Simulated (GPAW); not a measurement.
**Optical response of Cu3N**

Wanted: where Cu3N starts to absorb, how strongly, and its refractive index. The cell comes from an older database entry, whose edges can differ from later determinations, mostly by under a per cent.

Program: GPAW 26.7.0. Level of theory: DFT, LDA, plane-wave PAW (GPAW data sets), scalar-relativistic, RPA, optical limit. Results are calculated unless marked as measured.

The database entry behind the starting cell differs from later determinations by our own check (0.1 to 0.3 % short, probably kX units), so it need not match the best structure at ambient conditions.

## Step 1: Set-up

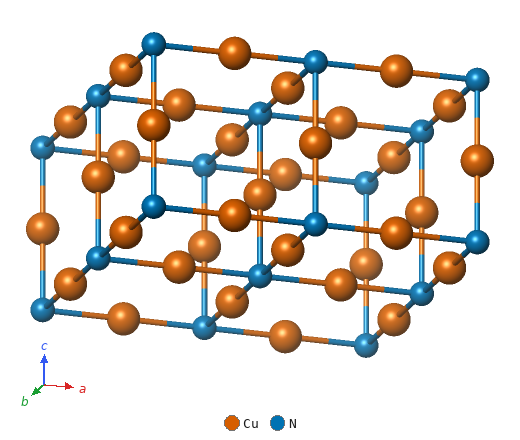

Start, viewed from a free direction; copper orange, nitrogen blue. 2×2×1 cells are drawn. Some periodic images of atoms are drawn too.

## Step 2: Ground state

The self-consistent density comes first; it also tells whether there is a gap, which decides the occupations and the need for a Drude term.

This step: DFT, LDA, plane-wave PAW (GPAW data sets), scalar-relativistic, ground state (GPAW 26.7.0).

gs.py reads:

```python
from ase import Atoms
from ase.dft.bandgap import bandgap
from gpaw import GPAW, PW, FermiDirac

atoms = Atoms(['Cu', 'Cu', 'Cu', 'N'],
              cell=[[3.807000000000, 0.000000000000, 0.000000000000],
                    [0.000000000000, 3.807000000000, 0.000000000000],
                    [0.000000000000, 0.000000000000, 3.807000000000]],
              scaled_positions=[[0.000000000000, 0.000000000000, 0.500000000000],
                                [0.000000000000, 0.500000000000, 0.000000000000],
                                [0.500000000000, 0.000000000000, 0.000000000000],
                                [0.000000000000, 0.000000000000, 0.000000000000]],
              pbc=[True, True, True])
atoms.calc = GPAW(mode=PW(400), xc='LDA', kpts={'size': (6, 6, 6), 'gamma': True},
                  occupations=FermiDirac(0.05), maxiter=150, txt='gs.txt')
print('energy (eV)', atoms.get_potential_energy())
print('Fermi level (eV)', atoms.calc.get_fermi_level())
print('valence electrons', atoms.calc.get_number_of_electrons())
print('gap (eV)', bandgap(atoms.calc, output=None)[0])
print('direct gap (eV)', bandgap(atoms.calc, direct=True, output=None)[0])
atoms.calc.write('gs.gpw')
```

Launch:

```console
$ OMP_NUM_THREADS=1 python gs.py
```

Numbers of over 12 decimals in the logs are rounded to 6 here.

Log:

```text
__  _  _
 | _ |_)|_||  |
 |__||  | ||/\| - 26.7.0

Versions:
  Python: 3.12.14
  ASE:    3.29.0
  Numpy:  2.5.5
  Scipy:  1.18.1
  Libxc:  7.0.0

Input parameters:
  mode=PW(ecut=400.0),
  kpts=MonkhorstPack(size=(6, 6, 6), gamma=True),
  maxiter=150,
  occupations=Occupations(name='fermi-dirac', width=0.05, fixmagmom=False),
  xc=XC(name='LDA')

Diagonalizing LCAO Hamiltonian
Converting LCAO to pw mode
   .--------.
  /|        |
 * |        |
 | |        |
 | |        |
 Cu.--------.
 |Cu       /
 N---Cu---*

Atoms  # Å, Bohr magnetons
|   | symbol |        x |        y |        z |    initial magnetic moments |
| 0 |     Cu | 0.000000 | 0.000000 | 1.903500 | ( 0.0000,  0.0000,  0.0000) |
| 1 |     Cu | 0.000000 | 1.903500 | 0.000000 | ( 0.0000,  0.0000,  0.0000) |
| 2 |     Cu | 1.903500 | 0.000000 | 0.000000 | ( 0.0000,  0.0000,  0.0000) |
| 3 |      N | 0.000000 | 0.000000 | 0.000000 | ( 0.0000,  0.0000,  0.0000) |

Unit cell  # Å
| periodic |        x |        y |        z |  lengths |    angles |
|      yes | 3.807000 | 0.000000 | 0.000000 | 3.807000 | 90.000000 |
|      yes | 0.000000 | 3.807000 | 0.000000 | 3.807000 | 90.000000 |
|      yes | 0.000000 | 0.000000 | 3.807000 | 3.807000 | 90.000000 |

Number of symmetries: 48
Symmetry operations  # r_c * U_cc + t_c -> r_c
|    | kind |            matrix            |
|  0 |  E   |  1, 0, 0,  0, 1, 0,  0, 0, 1 |
|  1 |  σ   |  1, 0, 0,  0, 1, 0,  0, 0,-1 |
|  2 |  σ   |  1, 0, 0,  0, 0, 1,  0, 1, 0 |
|  3 |  C4  |  1, 0, 0,  0, 0, 1,  0,-1, 0 |
|  4 |  C4  |  1, 0, 0,  0, 0,-1,  0, 1, 0 |
|  5 |  σ   |  1, 0, 0,  0, 0,-1,  0,-1, 0 |
|  6 |  σ   |  1, 0, 0,  0,-1, 0,  0, 0, 1 |
|  7 |  C2  |  1, 0, 0,  0,-1, 0,  0, 0,-1 |
|  8 |  σ   |  0, 1, 0,  1, 0, 0,  0, 0, 1 |
|  9 |  C2  |  0, 1, 0,  1, 0, 0,  0, 0,-1 |
| 10 |  C3  |  0, 1, 0,  0, 0, 1,  1, 0, 0 |
| 11 |  S6  |  0, 1, 0,  0, 0, 1, -1, 0, 0 |
| 12 |  S6  |  0, 1, 0,  0, 0,-1,  1, 0, 0 |
| 13 |  C3  |  0, 1, 0,  0, 0,-1, -1, 0, 0 |
| 14 |  C4  |  0, 1, 0, -1, 0, 0,  0, 0, 1 |
| 15 |  S4  |  0, 1, 0, -1, 0, 0,  0, 0,-1 |
| 16 |  C3  |  0, 0, 1,  1, 0, 0,  0, 1, 0 |
| 17 |  S6  |  0, 0, 1,  1, 0, 0,  0,-1, 0 |
| 18 |  σ   |  0, 0, 1,  0, 1, 0,  1, 0, 0 |
| 19 |  C4  |  0, 0, 1,  0, 1, 0, -1, 0, 0 |
| 20 |  C2  |  0, 0, 1,  0,-1, 0,  1, 0, 0 |
| 21 |  S4  |  0, 0, 1,  0,-1, 0, -1, 0, 0 |
| 22 |  S6  |  0, 0, 1, -1, 0, 0,  0, 1, 0 |
| 23 |  C3  |  0, 0, 1, -1, 0, 0,  0,-1, 0 |
| 24 |  S6  |  0, 0,-1,  1, 0, 0,  0, 1, 0 |
| 25 |  C3  |  0, 0,-1,  1, 0, 0,  0,-1, 0 |
| 26 |  C4  |  0, 0,-1,  0, 1, 0,  1, 0, 0 |
| 27 |  σ   |  0, 0,-1,  0, 1, 0, -1, 0, 0 |
| 28 |  S4  |  0, 0,-1,  0,-1, 0,  1, 0, 0 |
| 29 |  C2  |  0, 0,-1,  0,-1, 0, -1, 0, 0 |
| 30 |  C3  |  0, 0,-1, -1, 0, 0,  0, 1, 0 |
| 31 |  S6  |  0, 0,-1, -1, 0, 0,  0,-1, 0 |
| 32 |  C4  |  0,-1, 0,  1, 0, 0,  0, 0, 1 |
| 33 |  S4  |  0,-1, 0,  1, 0, 0,  0, 0,-1 |
| 34 |  S6  |  0,-1, 0,  0, 0, 1,  1, 0, 0 |
| 35 |  C3  |  0,-1, 0,  0, 0, 1, -1, 0, 0 |
| 36 |  C3  |  0,-1, 0,  0, 0,-1,  1, 0, 0 |
| 37 |  S6  |  0,-1, 0,  0, 0,-1, -1, 0, 0 |
| 38 |  σ   |  0,-1, 0, -1, 0, 0,  0, 0, 1 |
| 39 |  C2  |  0,-1, 0, -1, 0, 0,  0, 0,-1 |
| 40 |  σ   | -1, 0, 0,  0, 1, 0,  0, 0, 1 |
| 41 |  C2  | -1, 0, 0,  0, 1, 0,  0, 0,-1 |
| 42 |  C2  | -1, 0, 0,  0, 0, 1,  0, 1, 0 |
| 43 |  S4  | -1, 0, 0,  0, 0, 1,  0,-1, 0 |
| 44 |  S4  | -1, 0, 0,  0, 0,-1,  0, 1, 0 |
| 45 |  C2  | -1, 0, 0,  0, 0,-1,  0,-1, 0 |
| 46 |  C2  | -1, 0, 0,  0,-1, 0,  0, 0, 1 |
| 47 |  i   | -1, 0, 0,  0,-1, 0,  0, 0,-1 |

BZ-sampling:
  Number of BZ points: 216
  Number of IBZ points: 20

  Monkhorst-Pack size: [6, 6, 6]
  Monkhorst-Pack shift: [0.083333, 0.083333, 0.083333]

K-points  # in reciprocal-cell coordinates
|     |                                coordinates |     weight |
|   0 | (  0.00000000,   0.00000000,   0.00000000) | 0.00462963 |
|   1 | (  0.16666667,   0.00000000,   0.00000000) | 0.02777778 |
|   2 | (  0.16666667,   0.16666667,   0.00000000) | 0.05555556 |
|   3 | (  0.16666667,   0.16666667,   0.16666667) | 0.03703704 |
|   4 | (  0.33333333,   0.00000000,   0.00000000) | 0.02777778 |
|   5 | (  0.33333333,   0.16666667,   0.00000000) | 0.11111111 |
|   6 | (  0.33333333,   0.16666667,   0.16666667) | 0.11111111 |
|   7 | (  0.33333333,   0.33333333,   0.00000000) | 0.05555556 |
|   8 | (  0.33333333,   0.33333333,   0.16666667) | 0.11111111 |
|   9 | (  0.33333333,   0.33333333,   0.33333333) | 0.03703704 |
| ... |                                            |            |
|  19 | (  0.50000000,   0.50000000,   0.50000000) | 0.00462963 |

Plane wave coefficients: 1024
Cutoff: 400.0 eV

Spin-components: 1 (collinear spins)
Bands:           27
Projectors:      23
Spin-degeneracy: 2
Datatype:        complex128

Parallelization:
  kpt:    1
  domain: 1
  band:   1

Density:
  Valence electrons: 38.0
  Components: 1
  Grid points: [18 18 18]
  Charge: 0.0  # |e|

Potential:
  Grid points: [18 18 18]

species:
  Cu:
    name:    Copper
    id:
    Z:       29.0
    valence: 11
    core:    18
    charge:  0.0  # [|e|]
    compensation charges:
      type: gauss
      rc: 0.33  # [Å]
      lmax: 2
    cutoffs:
      filter: 2.06  # [Å]
      core: 2.43  # [Å]
    projectors
    | kind |    occ | energy [eV] | rcut [Å] |
    |   4s |  1.000 |      -4.857 |    1.164 |
    |   4p |  0.000 |      -0.783 |    1.164 |
    |   3d | 10.000 |      -5.324 |    1.058 |
    |    s |        |      22.354 |    1.164 |
    |    p |        |      26.429 |    1.164 |
    |    d |        |      21.887 |    1.058 |

    Using partial waves for Cu as LCAO basis

  N:
    name:    Nitrogen
    id:
    Z:       7.0
    valence: 5
    core:    2
    charge:  0.0  # [|e|]
    compensation charges:
      type: gauss
      rc: 0.18  # [Å]
      lmax: 2
    cutoffs:
      filter: 1.11  # [Å]
      core: 0.96  # [Å]
    projectors
    | kind |    occ | energy [eV] | rcut [Å] |
    |   2s |  2.000 |     -18.420 |    0.603 |
    |   2p |  3.000 |      -7.237 |    0.529 |
    |    s |        |       8.791 |    0.603 |
    |    p |        |      19.974 |    0.529 |
    |    d |        |       0.000 |    0.577 |

    Using partial waves for N as LCAO basis

Reference energy: -136324.165586  # eV

eigensolver:
  PPCG
  Converge bands: occupied
  niter=2

density mixing:
  MSR1-Mixer
  Pratt-step length: 0.05
  Maximum mixing coefficient: 0.75
  Old densities: 10
  SVD Regularization: 0.005
  Good broyden scale: 1.0
  Trust region scale: 1.0
  Backstep threshold: 4.0
  History deletion threshold: 6.0
  Fourier metric: weight=20.0, sigma=0.015

occupation numbers:
  Fermi-Dirac:
    width: 0.0500  # eV

poisson solver:
  ecut: 3200.0  # eV

xc functional:
  name: None

convergence criteria:
- Maximum [total energy] change in last 3 cyles: 0.0005 eV / valence electron
- Maximum integral of absolute [dens]ity change: 0.0001 electrons / valence electron
- Maximum integral of absolute [eigenst]ate change: 4e-08 eV^2 / valence electron
maximum number of iterations: 150

SCF iterations
|iter     |      energy | eigst |  dens |
|iter:   1||  -23.585421 | +0.37 |       |
|iter:   2||  -21.916473 | -1.47 | -0.91 |
|iter:   3||  -19.694588 | -0.76 | -1.03 |
|iter:   4||  -19.612008 | -2.77 | -1.71 |
|iter:   5||  -19.556209 | -2.84 | -1.86 |
|iter:   6||  -19.549972 | -4.16 | -2.39 |
|iter:   7||  -19.549854c| -5.33 | -3.07 |
|iter:   8||  -19.549838c| -5.50 | -3.39 |
|iter:   9||  -19.549838c| -7.36 | -4.35c|
|iter:  10||  -19.549838c| -7.86c| -4.88c|

Converged in 10 steps
SCF loop duration: 16.271 s (1.627 s/step)
Energy contributions relative to reference atoms: (reference = -136324.165586)

Energy contributions:
  Kinetic:         -27.535966
  Coulomb:          21.104749
  Zero:              0.418995
  External:          0.000000
  Xc:              -13.536667
  Entropy:          -0.001899
  Spinorbit:         0.000000
  ----------------------------
  Free energy:     -19.550788
  Extrapolated:    -19.549838

dipole moment: (-26.092534, -26.092534, -26.092534)  # |e|*Ang

Fermi level: 5.248
Eigenvalues  # (at kpt = [0.000, 0.000, 0.000])
| band index |      eig [eV] | occ [0-2] |
|          0 |       -11.924 |     2.000 |
|        ... |               |           |
|         11 |         2.508 |     2.000 |
|         12 |         2.775 |     2.000 |
|         13 |         2.775 |     2.000 |
|         14 |         2.775 |     2.000 |
|         15 |         3.307 |     2.000 |
|         16 |         3.307 |     2.000 |
|         17 |         3.307 |     2.000 |
|         18 |         3.351 |     2.000 |
|         19 |         6.077 |     0.000 |
|         20 |        10.358 |     0.000 |
|         21 |        10.358 |     0.000 |
|         22 |        11.799 |     0.000 |
|         23 |        11.799 |     0.000 |
|         24 |        11.799 |     0.000 |
|         25 |        17.328 |     0.000 |
|         26 |        17.328 |     0.000 |

Gap: 0.163 eV
Transition (v -> c):
  (s=0, k=19, n=18, [0.50, 0.50, 0.50]) -> (s=0, k=16, n=19, [0.50, 0.50, 0.00])
Direct/indirect transitions are different
Direct gap: 0.701 eV
Transition at: (s=0, k=18, n=18, [0.50, 0.50, 0.33])

--- standard output ---
energy (eV) -19.549838
Fermi level (eV) 5.248225
valence electrons 38.0
gap (eV) 0.162534
direct gap (eV) 0.701473
```

It took 19 s on 1 thread of Arm Neoverse N1, shared host; peak memory 0.14 GiB.

This step gave:

```
energy                 : -19.55 eV
Fermi energy           : 5.248 eV
gap on the k-mesh      : 0.1625 eV
direct gap on the mesh : 0.7015 eV
electrons              : 38
```

There is a gap, 0.16 eV on this mesh (points off the mesh can give less), so no carriers' term is needed.

## Step 3: Bands for the response

The response needs many more empty bands than the density does.

This step: DFT, LDA, plane-wave PAW (GPAW data sets), scalar-relativistic, bands at fixed density (GPAW 26.7.0).

nscf.py reads:

```python
from ase.dft.bandgap import bandgap
from gpaw import GPAW, FermiDirac

calc = GPAW('gs.gpw').fixed_density(kpts={'size': (8, 8, 8), 'gamma': True}, nbands=53, convergence={'bands': 47},
                                    occupations=FermiDirac(0.001), txt='nscf.txt')
print('gap (eV)', bandgap(calc, output=None)[0])
print('direct gap (eV)', bandgap(calc, direct=True, output=None)[0])
print('top band over the Fermi level (eV)', min(calc.get_eigenvalues(kpt=k)[46] for k in range(len(calc.get_ibz_k_points()))) - calc.get_fermi_level())
calc.write('full.gpw', mode='all')
```

Launch:

```console
$ OMP_NUM_THREADS=1 python nscf.py
```

Log:

```text
Diagonalizing LCAO Hamiltonian
Converting LCAO to pw mode
convergence criteria:
- Maximum integral of absolute [eigenst]ate change: 4e-08 eV^2 / valence electron
maximum number of iterations: 150

SCF iterations
|iter     |      energy | eigst |  dens |
|iter:   1||             | +3.05 |       |
|iter:   2||             | +1.84 |       |
|iter:   3||             | +0.81 |       |
|iter:   4||             | -0.35 |       |
|iter:   5||             | -1.23 |       |
|iter:   6||             | -2.21 |       |
|iter:   7||             | -3.01 |       |
|iter:   8||             | -3.92 |       |
|iter:   9||             | -4.69 |       |
|iter:  10||             | -5.51 |       |
|iter:  11||             | -6.26 |       |
|iter:  12||             | -6.91 |       |
|iter:  13||             | -7.45c|       |
SCF steps: 13
  __  _  _
 | _ |_)|_||  |
 |__||  | ||/\| - 26.7.0

Versions:
  Python: 3.12.14
  ASE:    3.29.0
  Numpy:  2.5.5
  Scipy:  1.18.1
  Libxc:  7.0.0

Input parameters:
  mode=PW(ecut=400.0),
  convergence={'bands': 47},
  gpts=array([18, 18, 18]),
  kpts=MonkhorstPack(size=(8, 8, 8), gamma=True),
  maxiter=150,
  nbands=53,
  occupations=Occupations(name='fermi-dirac', width=0.001, fixmagmom=False),
  parallel={},
  xc=XC(name='LDA')

--- standard output ---
gap (eV) 0.162534
direct gap (eV) 0.687869
top band over the Fermi level (eV) 26.840771
```

Wall time 71 s (1 thread); peak memory 0.18 GiB.

Numbers from this step:

| Quantity | Value |
| --- | --- |
| direct gap on the mesh | 0.6879 eV |

## Step 4: Dielectric function, RPA

Local fields let the induced charge screen the field inside the cell, which as a rule lowers ε, most along directions where the density is uneven.

This step: DFT, LDA, plane-wave PAW (GPAW data sets), scalar-relativistic, RPA, optical limit (GPAW 26.7.0).

df.py reads:

```python
from gpaw.response.df import DielectricFunction

df = DielectricFunction('full.gpw', frequencies={'type': 'nonlinear', 'domega0': 0.03, 'omega2': 8},
                        ecut=50,
                        eta=0.15,
                        nbands=47,
                        txt='df.txt')
for direction in ['x']:
    df.get_dielectric_function(xc='RPA', direction=direction, filename=f'df_{direction}.csv')
```

Launch:

```console
$ OMP_NUM_THREADS=1 python df.py
```

Log:

```text
Using integrator: PointIntegrator
NonLinearFrequencyDescriptor(from 0.000 to 51.823 eV, 470 points)
Nonperiodic BCs:  [False False False]
Using integrator: PointIntegrator
NonLinearFrequencyDescriptor(from 0.000 to 51.823 eV, 470 points)
Nonperiodic BCs:  [False False False]

Calculating chi0 body with:
    Ground state adapter containing:
    Number of spins: 1
    Number of kpoints: 512
    Number of irreducible kpoints: 35
    Number of completely occupied states: 19
    Number of partially occupied states: 19

    Linear response parametrization:
    q_c: [0.0, 0.0, 0.0]
    Number of frequency points: 470
    Planewave cutoff: 50.0
    Number of bands: 47
    Number of planewaves: 33
    Broadening (eta): 0.15

Integrating chi0 body.

Symmetries of q_c:
    Direct symmetries (Uq -> q): 48
    Indirect symmetries (TUq -> q): 0
In total 48 allowed symmetries.

35 groups of equivalent kpoints. 93.1640625% reduction.

Integral kind: spectral function

Calculating chi0 optical extensions with:
    Ground state adapter containing:
    Number of spins: 1
    Number of kpoints: 512
    Number of irreducible kpoints: 35
    Number of completely occupied states: 19
    Number of partially occupied states: 19

    Linear response parametrization:
    Number of frequency points: 470
    Planewave cutoff: 50.0
    Number of bands: 47
    Number of planewaves: 33
    Broadening (eta): 0.15
Integrating chi0 head and wings.

Symmetries of q_c:
    Direct symmetries (Uq -> q): 48
    Indirect symmetries (TUq -> q): 0
In total 48 allowed symmetries.

35 groups of equivalent kpoints. 93.1640625% reduction.

Integral kind: spectral function wings
```

It took 14 s on 1 thread; peak memory 0.23 GiB.

Numbers from this step:

| Item | Value |
| --- | --- |
| electronic dielectric constant ε∞, mean over x, y and z (by symmetry where fewer were run) | 16.89 |
| centre of weight of the strongest loss peak in the window | 15.80 eV |

(Part 1 of 2 ends here.)

[Machine, clock and banner lines and Python warnings are left out of the logs.]

[Logs are printed without paths, hosts, clocks, repeated set-up lines and the standing remarks that a program may print on its own settings, such as how far it seeks lower states.]

[Hosts, paths, dates, database ids (printed as entryN), source tags and the programs' standing remarks are cut or masked in the printed files.]
